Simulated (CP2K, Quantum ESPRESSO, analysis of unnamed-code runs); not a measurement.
**Where K_Cl puts its levels in KCl (Fm-3m) (CP2K)**

Question: at which Fermi levels does K_Cl in KCl (Fm-3m) change its charge? Model: a cell of 64 host atoms with 1 Cl taken out and 1 K put in.

Main program and level: CP2K 2026.2; CP2K Gaussian and plane waves DFT, PBEsol, SR-DZVP basis, GTH potentials; charged supercells in a uniform background, point-charge correction with alignment at far sites; energies and band edges count from a defect-free reference that was run again at each level.

**1. The structure**

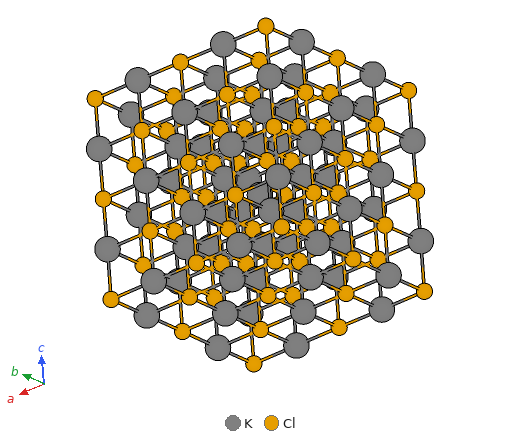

The starting structure, seen from a free direction (potassium grey, chlorine orange). Some periodic images of atoms are drawn too.

The cell holds 64 atoms: 33 K and 31 Cl. Cell: a = 12.567 Å, b = 12.567 Å, c = 12.567 Å, α = 90.0°, β = 90.0°, γ = 90.0°. It derives from KCl (space group Fm-3m). Nearest the centre at fractional (0.250, 0.500, 0.499): K31 at 0.00 Å, K19 at 3.14 Å, K57 at 3.14 Å, K25 at 3.14 Å, K27 at 3.14 Å, K12 at 3.14 Å, K28 at 3.14 Å, Cl24 at 4.42 Å.

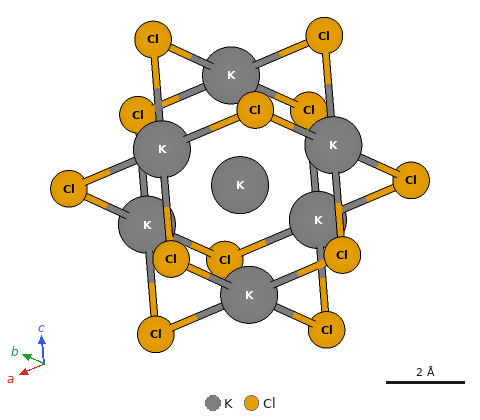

The atoms within 5 Å of the centre.

Screening for the image-charge correction: ε∞ = 2.39, ε0 = 5.29, from a response run on this crystal (DFPT, PBEsol, Quantum ESPRESSO) at that run's own cell.

The cell's shortest repeat is 12.6 Å.

The lattice is that of the generated start and is not relaxed at this level, so the cell is under some stress. The defect cells started from host positions that belonged to a slightly different cell and were relaxed from there (far atoms can keep part of that offset, which is not corrected); the defect-free reference was therefore run again, with its atoms relaxed in this cell from the symmetric sites after random displacements of about 0.02 Å, and all energies, band edges, site potentials and the largest displacements by state count from it. The distances above are those of the first positions.

**2. Band edges**

Levels are counted from the valence top, which comes from the defect-free supercell, zone centre alone; the energy of the host comes from the defect-free supercell at the defects' own k-points, so that the host's part of the sampling error cancels.

The reference run again (same program, basis, grids and k-point as the defect cells; input and log not shown here) gives a total energy of -37666.861 eV, 0.001 eV below the mismatched cell, a highest filled level at -0.102 eV and a lowest empty one at 4.912 eV on its own zero.

The gap at this level is 5.01 eV.

Test of the sampling: at the zone centre alone the host's energy lies 5 meV an atom above its value on a dense mesh of the primitive cell, both taken in plane waves, close enough for the relaxations.

**3. Relaxing each charge state**

Each state starts from the atoms near the defect displaced at random, so that no symmetry of the ideal site is imposed. An odd electron count needs spin polarisation, and the total moment is held fixed to keep the state apart from its neighbours in spin. Charge +1 is shown in full.

The input, defect.inp:

```
&GLOBAL
  PROJECT defect
  RUN_TYPE GEO_OPT
  PRINT_LEVEL LOW
&END GLOBAL
&FORCE_EVAL
  METHOD QS
  &DFT
    BASIS_SET_FILE_NAME BASIS_MOLOPT
    POTENTIAL_FILE_NAME GTH_POTENTIALS
    UKS T
    MULTIPLICITY 2
    CHARGE 1
    &MGRID
      CUTOFF 500
      REL_CUTOFF 45
      NGRIDS 5
    &END MGRID
    &QS
      METHOD GPW
      EPS_DEFAULT 1.0E-10
      EXTRAPOLATION USE_PREV_P
    &END QS
    &SCF
      SCF_GUESS ATOMIC
      EPS_SCF 1.0E-5
      MAX_SCF 150
      ADDED_MOS 16 16
      CHOLESKY OFF
      EPS_EIGVAL 1.0E-7
      &DIAGONALIZATION ON
        ALGORITHM STANDARD
      &END DIAGONALIZATION
      &MIXING ON
        METHOD BROYDEN_MIXING
        ALPHA 0.2
        BETA 1.5
        NBUFFER 8
      &END MIXING
      &SMEAR ON
        METHOD FERMI_DIRAC
        ELECTRONIC_TEMPERATURE [K] 116.045
        FIXED_MAGNETIC_MOMENT 1
      &END SMEAR
    &END SCF
    &XC
      &XC_FUNCTIONAL
        &GGA_X_PBE_SOL
        &END GGA_X_PBE_SOL
        &GGA_C_PBE_SOL
        &END GGA_C_PBE_SOL
      &END XC_FUNCTIONAL
    &END XC
    &PRINT
      &KPOINTS ON
      &END KPOINTS
      &MULLIKEN ON
        &EACH
          QS_SCF 0
          GEO_OPT 0
          CELL_OPT 0
          MD 0
        &END EACH
        ADD_LAST NUMERIC
      &END MULLIKEN
      &MO ON
        ENERGIES T
        OCCUPATION_NUMBERS T
        &EACH
          QS_SCF 0
          GEO_OPT 0
          CELL_OPT 0
          MD 0
        &END EACH
        ADD_LAST NUMERIC
      &END MO
      &E_DENSITY_CUBE ON
        STRIDE 2 2 2
        &EACH
          QS_SCF 0
          GEO_OPT 0
          CELL_OPT 0
          MD 0
        &END EACH
        ADD_LAST NUMERIC
      &END E_DENSITY_CUBE
      &V_HARTREE_CUBE ON
        STRIDE 2 2 2
        &EACH
          QS_SCF 0
          GEO_OPT 0
          CELL_OPT 0
          MD 0
        &END EACH
        ADD_LAST NUMERIC
      &END V_HARTREE_CUBE
    &END PRINT
  &END DFT
  &SUBSYS
    &CELL
      A 12.5674852000 0.0000000000 0.0000000000
      B 0.0000000000 12.5674852000 0.0000000000
      C 0.0000000000 0.0000000000 12.5674852000
      PERIODIC XYZ
    &END CELL
    &COORD
      K   0.0056843250 -0.0080505031 -0.0055915812
      K   0.0097513250 3.1346624969 3.1363574187
      K   3.1323233250 -0.0051585031 3.1539334188
      K   3.1586213250 3.1360724969 -0.0012315812
      Cl  -0.0121556750 -0.0008465031 3.1348794187
      Cl  0.0182153250 3.1334484969 -0.0022535812
      Cl  3.1492623250 -0.0056275031 0.0134564188
      Cl  3.1654458571 3.1649889730 3.1802588805
      K   -0.0068396750 0.0066844969 6.2751234187
      K   0.0187873250 3.1424174969 9.4211894188
      K   3.1399923250 0.0044784969 9.4335014187
      K   3.1901279759 3.1617246582 6.2913511838
      Cl  0.0000253250 0.0018704969 9.4156564188
      Cl  0.0421178695 3.1755719198 6.2883416235
      Cl  3.1330213250 0.0015874969 6.2931414188
      Cl  3.2001202915 3.1490021643 9.3945176918
      K   0.0005783250 6.2802134969 -0.0047705812
      K   -0.0079346750 9.4206274969 3.1465134188
      K   3.0886739092 6.2969271106 3.1188024033
      K   3.1397323250 9.4170134969 0.0131994188
      Cl  -0.0361719438 6.2917529722 3.1760536075
      Cl  -0.0004676750 9.4196994969 0.0010814188
      Cl  3.1345243250 6.2761434969 -0.0085795812
      Cl  3.1024882372 9.3791797285 3.1407583472
      K   0.0412058474 6.3040207062 6.2972489623
      K   0.0043453250 9.4260874969 9.4200444188
      K   3.1121903502 6.3109127613 9.4384559403
      K   3.1078290179 9.4240914327 6.2548183216
      Cl  -0.0295878861 6.2516997263 9.4159301328
      Cl  0.0430961362 9.4106789135 6.2620327848
      K   3.1189562426 6.2877142195 6.3174755039
      Cl  3.1667166834 9.3880674198 9.4187080292
      K   6.2878653250 0.0066494969 0.0058054188
      K   6.2834193250 3.1321614969 3.1446484188
      K   9.4092623250 -0.0022255031 3.1353204188
      K   9.4403153250 3.1486074969 -0.0067455812
      Cl  6.2720303250 -0.0107355031 3.1465584188
      Cl  6.3006383250 3.1490734969 0.0029344188
      Cl  9.4267093250 0.0087594969 -0.0081705812
      Cl  9.4264823250 3.1394624969 3.1309974187
      K   6.2708603250 -0.0024345031 6.2917214187
      K   6.3010353250 3.1460154969 9.4238554187
      K   9.4259933250 0.0131474969 9.4114414187
      K   9.4210473250 3.1481424969 6.2750154187
      Cl  6.2834963250 0.0046924969 9.4330764187
      Cl  6.3105274655 3.1096290059 6.2551807297
      Cl  9.4123143250 0.0103784969 6.2732164188
      Cl  9.4414903250 3.1548734969 9.4204244188
      K   6.2748963250 6.2874994969 -0.0021585812
      K   6.2804253250 9.4136944969 3.1583684188
      K   9.4191473250 6.2795484969 3.1410234188
      K   9.4229533250 9.4337434969 0.0006834188
      Cl  6.2902232095 6.3227234763 3.1418189822
      Cl  6.2825503250 9.4265144969 0.0207324188
      Cl  9.4208493250 6.2921834969 -0.0003785812
      Cl  9.4200263250 9.4193634969 3.1469304188
      K   6.2673301208 6.2354607221 6.2609698726
      K   6.2809853250 9.4296804969 9.4425484188
      K   9.4238343250 6.2933944969 9.4229244188
      K   9.4212893250 9.4304294969 6.2897484188
      Cl  6.2668399449 6.3211916075 9.3863474200
      Cl  6.2824683944 9.3750796024 6.2750902796
      Cl  9.4215833250 6.2877974969 6.2842274187
      Cl  9.4227513250 9.4332474969 9.4275584187
    &END COORD
    &KIND K
      BASIS_SET DZVP-MOLOPT-SR-GTH-q9
      POTENTIAL GTH-PBE-q9
    &END KIND
    &KIND Cl
      BASIS_SET DZVP-MOLOPT-SR-GTH-q7
      POTENTIAL GTH-PBE-q7
    &END KIND
    &PRINT
      &ATOMIC_COORDINATES ON
      &END ATOMIC_COORDINATES
      &CELL ON
      &END CELL
    &END PRINT
  &END SUBSYS
  &PRINT
    &FORCES ON
    &END FORCES
  &END PRINT
&END FORCE_EVAL
&MOTION
  &GEO_OPT
    OPTIMIZER BFGS
    MAX_ITER 80
    MAX_FORCE [eV*angstrom^-1] 0.04
    RMS_FORCE [eV*angstrom^-1] 0.04
    MAX_DR 5.0E-2
    RMS_DR 3.0E-2
  &END GEO_OPT
  &PRINT
    &TRAJECTORY ON
    &END TRAJECTORY
    &CELL ON
    &END CELL
    &FORCES ON
    &END FORCES
    &RESTART OFF
    &END RESTART
    &RESTART_HISTORY OFF
    &END RESTART_HISTORY
  &END PRINT
&END MOTION
```

Started as:

```bash
$ OMP_NUM_THREADS=1 cp2k.psmp -i defect.inp -o defect.out
```

Numbers of over 12 decimals in the logs are rounded to 6 here.

Log:

```text
CP2K| version string:                                       CP2K version 2026.2
 CP2K| Input file name                                                defect.inp

[...]
GLOBAL| Basis set file name                                        BASIS_MOLOPT
 GLOBAL| Potential file name                                      GTH_POTENTIALS
[...]
GLOBAL| Project name                                                     defect
 GLOBAL| Run type                                                        GEO_OPT
[...]
GLOBAL| Total number of message passing processes                             1
 GLOBAL| Number of threads for this process                                    1
[...]
CELL| Volume [angstrom^3]:                                          1984.929779
 CELL| Vector a [angstrom]:      12.567     0.000     0.000   |a| =    12.567485
 CELL| Vector b [angstrom]:       0.000    12.567     0.000   |b| =    12.567485
 CELL| Vector c [angstrom]:       0.000     0.000    12.567   |c| =    12.567485
 CELL| Angle (b,c), alpha [degree]:                                    90.000000
 CELL| Angle (a,c), beta  [degree]:                                    90.000000
 CELL| Angle (a,b), gamma [degree]:                                    90.000000
 CELL| Numerically orthorhombic:                                             YES
 CELL| Periodicity                                                           XYZ

[...]
TOTAL NUMBERS AND MAXIMUM NUMBERS

  Total number of            - Atomic kinds:                                   2
                             - Atoms:                                         64
                             - Shell sets:                                    64
                             - Shells:                                       353
                             - Primitive Cartesian functions:                322
                             - Cartesian basis functions:                    929
                             - Spherical basis functions:                    865

  Maximum angular momentum of- Orbital basis functions:                        2
                             - Local part of the GTH pseudopotential:          2
                             - Non-local part of the GTH pseudopotential:      3

 MODULE QUICKSTEP: ATOMIC COORDINATES IN ANGSTROM

   Atom Kind Element         X             Y             Z       Z(eff)     Mass
[... as in the input ...]

 SCF PARAMETERS         Density guess:                                    ATOMIC
                        --------------------------------------------------------
                        max_scf:                                             150
                        max_scf_history:                                       0
                        max_diis:                                              4
                        --------------------------------------------------------
                        eps_scf:                                        1.00E-05
                        eps_scf_history:                                0.00E+00
                        eps_diis:                                       1.00E-01
                        eps_eigval:                                     1.00E-07
                        --------------------------------------------------------
                        level_shift [a.u.]:                             0.000000
                        added MOs                                        16   16
                        --------------------------------------------------------
                        Mixing method:                            BROYDEN_MIXING
                                                charge density mixing in g-space
                        --------------------------------------------------------
                        Smear method:                                FERMI_DIRAC
                        Electronic temperature [K]:                        116.0
                        Electronic temperature [a.u.]:                  3.67E-04
                        Accuracy threshold:                             1.00E-10
                        Fixed magnetic moment set to:                        1.0
                        --------------------------------------------------------
                        No outer SCF

 BFGS| Use rational function optimization for step estimation:                NO
 BFGS| Use model Hessian for initial guess:                                  YES
 BFGS| Restart Hessian:                                                       NO
 BFGS| Trust radius:                                                       0.472

[...]
***                     STARTING GEOMETRY OPTIMIZATION                      ***
 ***                                   BFGS                                  ***
[...]
Extrapolation method: initial_guess

 Spin 1

 Number of electrons:                                                        257
 Number of occupied orbitals:                                                257
 Number of molecular orbitals:                                               273

 Spin 2

 Number of electrons:                                                        256
 Number of occupied orbitals:                                                256
[...]
***                    GEOMETRY OPTIMIZATION COMPLETED                      ***
[...]
write_final_structure: Optimization converged, writing XYZ file gladly:
  defect-FINAL-1_4.xyz

 write_final_structure: Optimization converged, writing CIF file gladly:
  defect-FINAL-1_4.cif

 write_final_structure: Done!

                    Reevaluating energy at the minimum

 Extrapolation method: previous_p

 Spin 1

 Number of electrons:                                                        257
 Number of occupied orbitals:                                                257
 Number of molecular orbitals:                                               273

 Spin 2

 Number of electrons:                                                        256
 Number of occupied orbitals:                                                256
 Number of molecular orbitals:                                               272

 Number of orbital functions:                                                865
 Number of independent orbital functions:                                    865

 SCF WAVEFUNCTION OPTIMIZATION

  Step     Update method    Convergence         Total energy    Change
  ------------------------------------------------------------------------------
     1 Broy./Diag. 0.20E+00     0.00001760     -1397.4226436417 -1.40E+03
     2 Broy./Diag. 0.20E+00     0.00000050     -1397.4226506441 -7.00E-06

  *** SCF run converged in     2 steps ***

  Electronic density on regular grids:       -512.9999999982        0.0000000018
  Core density on regular grids:              513.9999999625       -0.0000000375
  Total charge density on r-space grids:        0.9999999644
  Total charge density g-space grids:           0.9999999644

  Overlap energy of the core charge distribution:               0.000000
  Self energy of the core charge distribution:              -2930.225248
  Core Hamiltonian energy:                                    685.272233
  Hartree energy:                                            1078.846080
  Exchange-correlation energy:                               -231.315715
  Electronic entropic energy:                                  -0.000000
  Fermi energy:                                                 0.164450

  Total energy:                                             -1397.422651
  Total energy (extrapolated to T->0):                      -1397.422651

 MO| ALPHA EIGENVALUES AND OCCUPATION NUMBERS
 MO|
 MO|  Index      Eigenvalue [a.u.]        Eigenvalue [eV]             Occupation
 [... lower levels ...]
 MO|    248              -0.004557              -0.124012               1.000000
 MO|    249              -0.004509              -0.122699               1.000000
 MO|    250              -0.004491              -0.122205               1.000000
 MO|    251              -0.004015              -0.109258               1.000000
 MO|    252              -0.003906              -0.106291               1.000000
 MO|    253              -0.003875              -0.105446               1.000000
 MO|    254               0.000005               0.000134               1.000000
 MO|    255               0.000048               0.001308               1.000000
 MO|    256               0.000060               0.001620               1.000000
 MO|    257               0.138859               3.778538               1.000000
[...]
MO| Sum:                                                             257.000000
 MO| E(Fermi):            0.181919 a.u.          4.950267 eV
 MO| Band gap:            0.054523 a.u.          1.483644 eV

 MO| BETA EIGENVALUES AND OCCUPATION NUMBERS
 MO|
 MO|  Index      Eigenvalue [a.u.]        Eigenvalue [eV]             Occupation
 [... lower levels ...]
[...]
MO|    268               0.253368               6.894490               0.000000
 MO|    269               0.253692               6.903310               0.000000
 MO|    270               0.254124               6.915079               0.000000
 MO|    271               0.257965               7.019585               0.000000
 MO|    272               0.258068               7.022397               0.000000
 MO| Sum:                                                             256.000000
 MO| E(Fermi):            0.146982 a.u.          3.999583 eV
 MO| Band gap:            0.158345 a.u.          4.308777 eV

  Integrated spin density:                                          1.0000000000
  Integrated absolute spin density:                                 1.0191789123

 The sum of alpha and beta density is written in Cube    file format to the file:

 defect-ELECTRON_DENSITY-1_4.cube

 The spin density is written in Cube    file format to the file:

 defect-SPIN_DENSITY-1_4.cube

 !-----------------------------------------------------------------------------!
                     Mulliken Population Analysis

 #  Atom  Element  Kind  Atomic population (alpha,beta) Net charge  Spin moment
       1     K        1         4.215478     4.219231     0.565291    -0.003753
       2     K        1         4.215977     4.221016     0.563007    -0.005039
       3     K        1         4.217555     4.214064     0.568381     0.003491
       4     K        1         4.217817     4.214123     0.568060     0.003694
       5     Cl       2         3.769991     3.770293    -0.540284    -0.000301
       6     Cl       2         3.769992     3.770287    -0.540280    -0.000295
       7     Cl       2         3.770724     3.771424    -0.542148    -0.000700
       8     Cl       2         3.761878     3.763867    -0.525745    -0.001989
       9     K        1         4.217643     4.213730     0.568626     0.003913
      10     K        1         4.216836     4.221360     0.561804    -0.004525
[...]
60     K        1         4.217157     4.213464     0.569380     0.003693
      61     Cl       2         3.762024     3.763901    -0.525925    -0.001877
      62     Cl       2         3.762064     3.763949    -0.526013    -0.001885
      63     Cl       2         3.764993     3.766292    -0.531285    -0.001299
      64     Cl       2         3.770037     3.770336    -0.540373    -0.000299
 # Total charge and spin      257.000000   256.000000     1.000000     1.000000

 !-----------------------------------------------------------------------------!

 ENERGY| Total FORCE_EVAL ( QS ) energy [hartree]          -1397.422651
```

Wall time 36 min (1 thread of Arm Neoverse V1, shared host); peak memory 6.2 GiB.

The steps and moves of this run count from the displaced start.

[end of part 1 of 2]

[Logs are printed without paths, hosts, clocks, repeated set-up lines and the standing remarks that a program may print on its own settings, such as how far it seeks lower states.]

[Hosts, paths, dates, database ids (printed as entryN), source tags and the programs' standing remarks are cut or masked in the printed files.]

[For some hosts the program warned that the k-mesh of the response run may be too coarse for force constants and the static dielectric constant; such warnings are not shown here.]

[Charge tables in the logs are Mulliken or Hirshfeld populations, whose sizes and signs can differ; where basis functions stand at a vacancy, SIESTA counts their charge against the missing atom's valence.]

[In relaxation paths of CP2K, step 0 can be the structure after the first move, since the trajectory file begins there, and the last row can be the final structure solved once more.]

[This study's Quantum ESPRESSO runs used version 7.5.]
